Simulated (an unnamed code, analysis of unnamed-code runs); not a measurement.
# The vacancy V_C in MgB2C2 (Pnnm) at charge 0, part 2 of 2

How does the lattice of MgB2C2 (Pnnm) respond to V_C at charge 0, and which states lie at the filling edge? The model is a cell of 60 host atoms with 1 C taken out.

unnamed code; plane-wave PAW DFT, PBEsol; relaxation and single points of a defect supercell.

So far: Starting point; Relaxation, PBEsol.

## (2) Relaxation, PBEsol (continued)

Level of this step: plane-wave PAW DFT, PBEsol; relaxation of all atoms of a defect supercell; PAW set soft_1 (unnamed code).

Step by step:

```
step  energy less that of the first step (eV)  largest force component (eV/Å)
   1                                   0.0000                          2.9301
   2                                  -1.5014                          1.4240
   3                                  -1.9687                          0.4236
   4                                  -1.8748                          0.7696
   5                                  -2.0194                          0.0770
   6                                  -2.0226                          0.0307
   7                                  -2.0235                          0.0186
   8                                  -2.0237                          0.0107
   9                                  -2.0237                          0.0031
```

Relaxation step 4 was tried and not accepted.

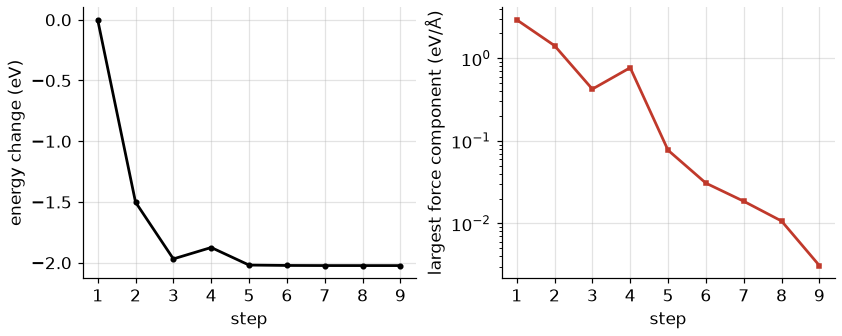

Energy and largest force along the relaxation.

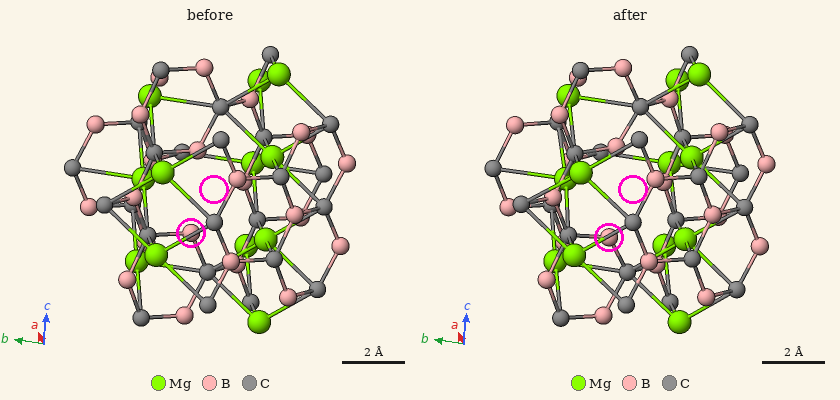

Before and after: the atoms that start within 5 Å of the centre. B29, which moves most, is ringed if it is among them. A ring with no atom in it marks the empty centre.

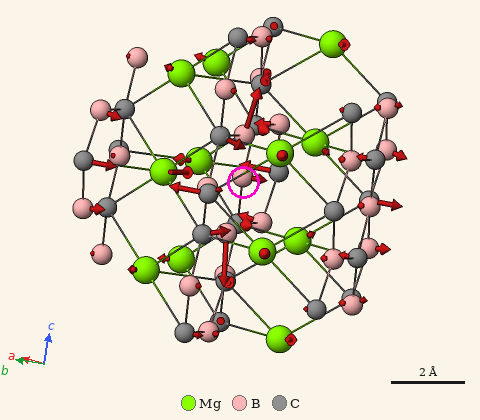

Displacements in the relaxation from the typed sites near the centre, exaggerated; the longest in the cell stands for 0.14 Å. A ring marks the centre wherever it is empty.

The atoms that moved most (Å, from the sites as typed, ahead of the random displacement):

```
atom      dx      dy      dz  length
 B29  -0.043  -0.026  -0.134   0.143
 B48  -0.042  -0.025   0.133   0.142
Mg22   0.115  -0.049   0.000   0.125
 C33  -0.003   0.100   0.000   0.100
 C34   0.009  -0.079   0.000   0.079
Mg21  -0.054   0.043   0.000   0.069
 C58   0.027  -0.057  -0.019   0.066
 C38   0.026  -0.057   0.019   0.066
```

The largest force component ends at 0.0031 eV/Å, within the tolerance of 0.01 eV/Å. The energy fell by 2.02 eV, counted from the randomly displaced start.

Neighbours of the ideal centre at the end:

```
atom  distance (Å)
 B28         1.578
 B48         1.724
 B29         1.724
Mg22         2.290
Mg24         2.337
Mg43         2.338
 C38         2.682
 C58         2.682
 C39         2.682
 C59         2.682
```

## (3) Levels and charges at this geometry

This run also reports how far each state near the gap is spread, and the spin density at the nuclei.

File q0_M2.point/input.yaml:

```yaml
crystal:
  checkpoint: "../q0_M2.relax_smeared.run"
  host: checkpoint
basis:
  ecutwfc: 420
  xc_grid: 2
hamiltonian:
  xc: pbesol
  pseudopotentials: { kind: paw, paw: { folder: soft_1 }, xc_functional: pbe }
kpoints:
  mp_grid: { grid: [1, 1, 1] }
magnetization:
  spin_polarized: true
  initial_magnetization: 2
  spin_locking: { lock_magnetization: hard }
scf:
  occupations: { method: fermi_dirac, width: 0.01 }
  max_iter: 60
output:
  forces: true
  eigenvalues: true
  charged_corrections:
    epsilon: [10.49, 6.47, 9.36]
    static_epsilon: [15.97, 10.3, 13.23]
    defect_position: [0.502565, 0.718251, 0.5]
  eigenstates: { localisation: true }
  populations: true
  efg: {}
  band_densities: [{ bands: [v1, v1] }, { bands: [c1, c1] }]
  write_density: true
  write_potential: true
  volumetric_format: npy
checkpoint:
  read: "../q0_M2.relax_smeared.run"
  write: "../q0_M2.point.run"
  compress: false
  write_wavefunctions: false
  write_every: 100000
```

Started as:

```bash
$ dft run input.yaml --threads 4 --pin off --max-ram 7536MiB --backend cpu --events-out ev --progress --plain --runs-dir out
```

Numbers of over 12 decimals in the logs are rounded to 6 here.

Output:

```text
[...]
crystal.checkpoint: the structure is that of <dir>, a `relax` run, at its step 9: its result, under pbesol at a charge of 0 e; 59 atoms read, 0 with a starting moment; crystal.structure_sha256 for this input is
[...]
Crystal: 59 atoms, lattice volume = 549.435 Å³
Basis set: ecut = 420 eV, 10723 PW (Γ), exchange–correlation on 120×120×120 points (8 copies of the dense FFT grid, shifted against one another)
Bands: 202, of which v1, the nominal top of the filled ones, is band 142 counted from 1 (141 counted from 0)
Symmetry: 1 space group operations
[...]
k-points: 1
[...]
Stability of the state it starts from, as read at its close in the collinear treatment: not read negative (Ritz values of 1 − χ₀K, real part plus size of imaginary part, from 1.1 to 1.9, by its mixing steps under no symmetry); [...]
Starting moments: Σ|m| = 2 μB on 59 of 59 sites; this step starts from the density that it was given
[...]
SCF iter   1: F=—  HF=-32287.320437 eV  |F-HF|=—  |Δ(HF+E_count)|=         —  Δρ=3.61e-7 (↑3.55e-7 ↓3.61e-7)  dr2=4.33e-9  dr2_m=4.13e-11  M=2.000 μB ∫|m|=2.198 μB  β_m=0.30  ethr=4.78e-12  ⟨swp⟩=4.0  Hψ=964  notcnv=0
[...]
SCF iter   2: F=-32287.320437 eV  HF=-32287.320437 eV  |F-HF|=4.51e-10  |Δ(HF+E_count)|=  1.38e-10  Δρ=2.69e-7 (↑2.56e-7 ↓2.69e-7)  dr2=1.70e-9  dr2_m=2.82e-11  M=2.000 μB ∫|m|=2.198 μB  ethr=1.52e-12  ⟨swp⟩=6.0  Hψ=1552  notcnv=0
SCF 1 converged in 2 iterations: F = -32287.320437 eV  dr2 = 1.70e-9
[...]
SCF converged after 2 iterations
[...]
Magnetization: 2.0000 μB (143.0000 up, 141.0000 down)
Absolute magnetization: 2.2011 μB (∫|ρ↑−ρ↓|, with the PAW one-centre terms)
[...]
Per-site moments (μB) at R_I (Å): [(0.010422, 0.956187), (0.00581112, 0.949406), (0.00614867, 0.957809), [... 56 left out ...]
Free energy (F): -32287.320437 eV
[...]
Internal energy: -32287.320429 eV  (E = F + TS)
E sigma→0 (E₀):  -32287.320433 eV
Entropy (-TS):   -0.000008 eV (-0.000 meV/atom)
Fermi energy:    8.972320 (↑ 9.218141, ↓ 8.215045) eV
[...]
--- Forces (eV/Å), atoms counted from 1 ---
  atom   1  Mg    -0.00073958     0.00162766     0.00139912
  atom   2  Mg     0.00046865     0.00020160     0.00204334
  [... 19 atoms left out ...]
  atom  22  Mg    -0.00005106     0.00146073     0.00021350
  [... 1 atom left out ...]
  atom  24  Mg     0.00085465    -0.00296742    -0.00255571
  [... 3 atoms left out ...]
  atom  28  B      0.00100623     0.00162382     0.00023771
  atom  29  B     -0.00297944     0.00297299    -0.00133181
  [... 8 atoms left out ...]
  atom  38  C      0.00000724    -0.00221898    -0.00038633
  atom  39  C      0.00145915    -0.00000324     0.00067148
  [... 3 atoms left out ...]
  atom  43  Mg     0.00116471    -0.00274919     0.00212824
  [... 4 atoms left out ...]
  atom  48  B     -0.00307616     0.00123395     0.00187122
  [... 9 atoms left out ...]
  atom  58  C      0.00000113    -0.00179878     0.00002300
  atom  59  C      0.00054260    -0.00057572    -0.00024899
  max |Σ_I F_I| component: 2.36e-5 eV/Å
--- PAW observables at the nuclei: V_zz in 10²¹ V/m², potentials from the cell's mean, atoms counted from 1 ---
  [... 42 lines on atoms farther from the defect left out ...]
  atom  22  Mg V_zz =    +0.697091   η = 0.5106   by run symmetry: allowed
            electrostatic potential = -1101.748763 V   contact ρ = 7792.559523 e/Å³   contact ρ_s (e/Å³): all electrons +0.156480, valence +0.165900
  [... 2 lines on atoms farther from the defect left out ...]
  atom  24  Mg V_zz =    -0.528963   η = 0.7415   by run symmetry: allowed
[...]
atom  28  B  V_zz =    -2.542292   η = 0.5752   by run symmetry: allowed
[...]
atom  29  B  V_zz =    -2.995097   η = 0.2069   by run symmetry: allowed
[...]
atom  38  C  V_zz =    +2.789662   η = 0.3975   by run symmetry: allowed
[...]
atom  39  C  V_zz =    +3.074159   η = 0.3450   by run symmetry: allowed
[...]
atom  43  Mg V_zz =    -0.528859   η = 0.7457   by run symmetry: allowed
[...]
atom  48  B  V_zz =    -2.993939   η = 0.2041   by run symmetry: allowed
[...]
atom  58  C  V_zz =    +2.790305   η = 0.3971   by run symmetry: allowed
[...]
atom  59  C  V_zz =    +3.073579   η = 0.3448   by run symmetry: allowed
[...]
--- Band table (eV) ---
[...]
--- Löwdin populations: 59 sites ---
  site symbol       q [e]    m [muB]
     0     Mg      8.3224     0.0089
     1     Mg      8.3176     0.0027
  [... 19 atoms left out ...]
    21     Mg      8.3595     0.0119
  [... 1 atom left out ...]
    23     Mg      8.3590     0.0314
  [... 3 atoms left out ...]
    27      B      3.4036     0.2729
    28      B      3.2726     0.1593
  [... 8 atoms left out ...]
    37      C      4.5749     0.0048
    38      C      4.5637    -0.0033
  [... 3 atoms left out ...]
    42     Mg      8.3590     0.0314
  [... 4 atoms left out ...]
    47      B      3.2729     0.1582
  [... 9 atoms left out ...]
    57      C      4.5749     0.0049
    58      C      4.5638    -0.0032
  spilling = 0.005379 (of n_electrons = 284.000000)
--- Band densities, each state counted as filled ---
  window                                       electrons  max residual (eV)  cut levels
  bands: [v1, v1]                    1.000000 + 1.000000             9.0e-6           0
  bands: [c1, c1]                    1.000000 + 1.000000             5.1e-6           0
```

Elapsed: 7.8 s, on 4 threads of Arm Neoverse V2, shared host; peak memory 0.88 GiB.

From eigenstates.tsv, first k-point; energies on the run's zero. The participation number counts the atoms that a state is spread over, of 59; bands count from 0.

```
spin  band  energy (eV)  occupation  participation  largest share on  share
down   135        6.757        1.00           22.5               C13   0.09
down   136        6.792        1.00           22.3               C13   0.08
down   137        6.898        1.00           20.2               C16   0.08
down   138        7.054        1.00           24.1               C34   0.13
down   139        7.586        1.00           42.3               C17   0.04
down   140        7.599        1.00           23.2               C36   0.05
down   141        8.829        0.00           26.9               B28   0.12
down   142        9.292        0.00           46.9               B29   0.05
down   143        9.436        0.00           32.5               B49   0.05
down   144        9.668        0.00           23.7                B9   0.12
down   145       10.400        0.00           30.5               B45   0.06
  up   137        6.863        1.00           20.4               C16   0.08
  up   138        7.002        1.00           23.6               C34   0.13
  up   139        7.510        1.00           43.3               C17   0.04
  up   140        7.580        1.00           23.2               C36   0.05
  up   141        8.517        1.00           26.2               B28   0.12
  up   142        9.116        1.00           43.2               B29   0.05
  up   143        9.320        0.00           32.1               B48   0.05
  up   144        9.539        0.00           25.1                B9   0.12
  up   145       10.295        0.00           30.1                B6   0.06
  up   146       10.302        0.00           30.6               B26   0.07
  up   147       10.346        0.00           53.8               C33   0.03
```

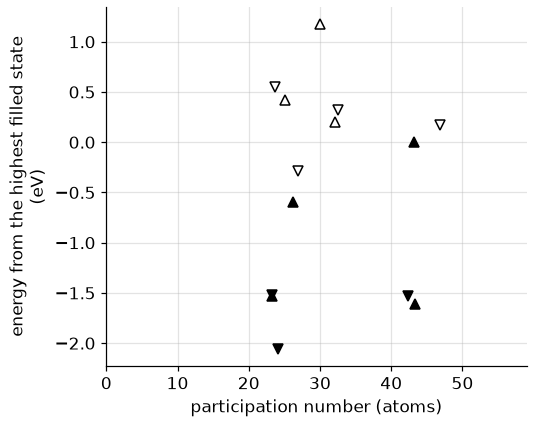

States next to the filling edge at the first k-point: energy against spread. Filled marks are occupied, open marks empty; triangles up and down are the spins.

Under PBEsol at the zone centre alone, the highest filled state is spin up, spread over 43 of 59 atoms, and the lowest empty one, 0.29 eV below it, is spin down, spread over 27 of 59 atoms.

Valence electrons by atom (Löwdin), nearest atoms first, with the excess over far atoms of the same element, which can also hold differences between inequivalent host sites (the log counts sites from 0):

```
atom  distance from the centre (Å)  electrons  excess
 B28                          1.58      3.404   0.223
 B48                          1.72      3.273   0.092
 B29                          1.72      3.273   0.092
Mg22                          2.29      8.359   0.038
Mg24                          2.34      8.359   0.038
Mg43                          2.34      8.359   0.038
 C38                          2.68      4.575  -0.026
 C58                          2.68      4.575  -0.026
```

The largest moments in the atoms' spheres: B28 0.06, B29 0.03, B48 0.03, B12 0.03, Mg24 0.02, Mg43 0.02 μB.

Contact couplings A = (2/3) μ0 ge μB gN μN ρs / (2S h), for each element's most abundant magnetic isotope:

```
atom  isotope  distance from the centre (Å)  contact spin density (e/Å³)  A (MHz)
 B28      11B                          1.58                        0.232     24.7
 B29      11B                          1.72                        0.165     17.5
 B48      11B                          1.72                        0.163     17.3
Mg43     25Mg                          2.34                        0.702    -14.2
Mg24     25Mg                          2.34                        0.701    -14.2
 C34      13C                          3.81                       0.0997      8.3
Mg21     25Mg                          3.84                        0.340     -6.9
Mg40     25Mg                          4.77                        0.330     -6.7
 Mg1     25Mg                          4.77                        0.329     -6.7
 Mg4     25Mg                          4.57                        0.287     -5.8
```

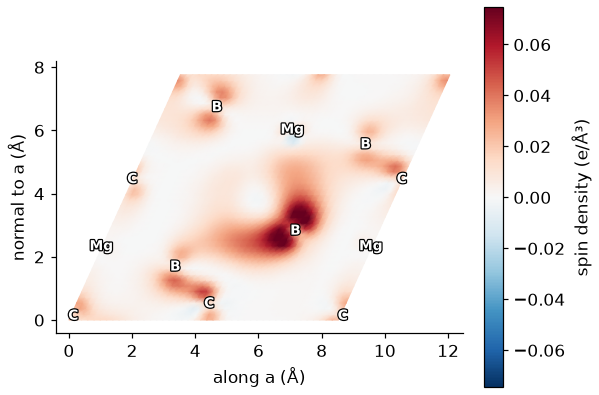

Spin density in the ab plane at fractional z = 0.500, through the centre, with atoms of Mg and B and C within 0.45 Å of it.

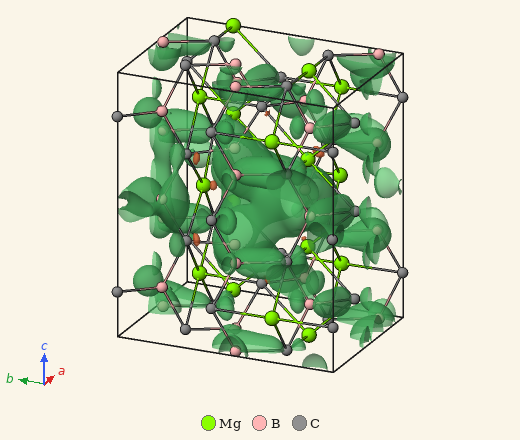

Surfaces of spin density = ±0.0094 e/Å³, which hold about 50 % of the integral of its size. The two colours are the two signs. Bonds to atoms that aren't drawn are left out.

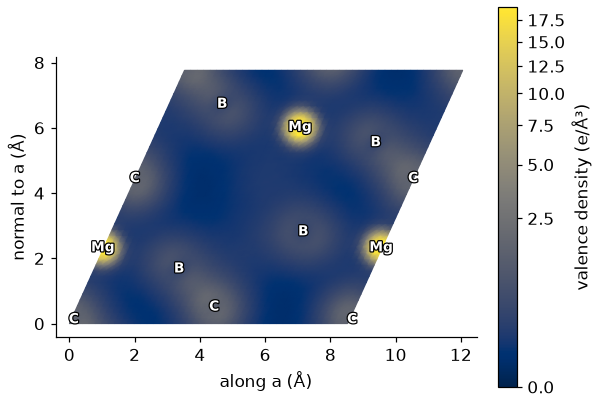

Valence density in the ab plane at fractional z = 0.500, through the centre, with atoms of Mg and B and C within 0.45 Å of it. It is the smooth field of the valence electrons, not physical close to the nuclei. The colour scale is stretched toward low values.

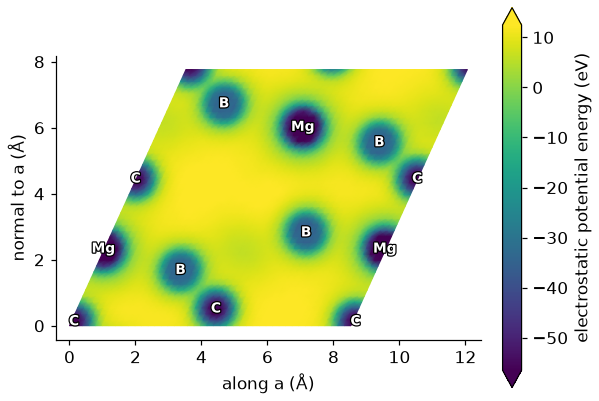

Electrostatic potential energy in the ab plane at fractional z = 0.500, through the centre, with atoms of Mg and B and C within 0.45 Å of it. With pseudopotentials it is smooth inside the atoms' cores, unlike the true potential.

From the caveats of place-levels on the PBEsol run of this state at the zone centre alone, each cut to its opening words:

- charge 0 (2 μB): its only k-point is the zone centre, where a defect's energies can be off by tenths of an eV or more
- charge 0 (2 μB): its alignment with the host at atomic sites is doubtful: the mean over the far sites moves by -0.1220 eV from their farther parts to their nearer, more than [...]
- charge 0 (2 μB): the far atoms show a dipole or second moment of the defect's charge, for which the correction takes or leaves out 0.089 eV: further moments aren't read, and [...]
- charge 0 (2 μB): its moments are held at its close (magnetization.spin_locking), by a field of 0.144 eV a Bohr magneton, and its energy and levels are of the state that this [...]

## (4) Results

| Property | Result |
| --- | --- |
| charge | 0 |
| total moment | 2.00 μB, locked in the input |
| energy over the lowest state of this charge, uncorrected | 0.58 eV |
| energy gained in the first finished relaxation of this state as set up | 2.02 eV, from the randomly displaced start |
| largest displacement from the ideal sites | 0.14 Å |
| atoms nearest to the centre | B 1.58, B 1.72, B 1.72, Mg 2.29, Mg 2.34, Mg 2.34 Å |
| highest filled state at the first k-point | spin up, spread over 43 of 59 atoms |
| lowest empty state at the first k-point | 0.29 eV below it, spin down, spread over 27 of 59 atoms |

What this shows: At charge 0 the cell relaxes by 2.02 eV from its start (a figure that depends in part on that start) in its first finished relaxation; after the last one (PBEsol) atoms stand up to 0.14 Å from the ideal sites; at the first k-point the highest filled state is spread over 43 of 59 atoms and the lowest empty one lies 0.29 eV below it. place-levels (PBEsol) holds charge 0 at 0 μB (lowest) and 2 μB (0.58 eV over the lowest), and puts (+1/0) at 0.51 eV above the valence top, with a gap of 1.25 eV. Another run of this charge, with another spin or start, lies 0.58 eV lower under PBEsol at the zone centre alone, so this is not the ground state. The energy fell by 2.024 eV from the randomly displaced start; against the sites as typed, B29 ends farthest off, by 0.14 Å. Under PBEsol the spin or a carrier reads as spread out; as far as it is, those hyperfine couplings shrink as the cell grows and aren't those of a centre alone. Limits: sampling at the zone centre alone can move energies of charged and open-shell states by tenths of an eV or more in cells of this size; the images are only 8.3 Å apart; PBEsol makes the gap too small and tends to spread out bound carriers.

[Logs are printed without paths, hosts, clocks, repeated set-up lines and the standing remarks that a program may print on its own settings, such as how far it seeks lower states.]

[Hosts, paths, dates, database ids (printed as entryN), source tags and the programs' standing remarks are cut or masked in the printed files.]

[A defect's name tells the site on which it was built; relaxed atoms can leave that site.]

[For some hosts the program warned that the k-mesh of the response run may be too coarse for force constants and the static dielectric constant; such warnings are not shown here.]
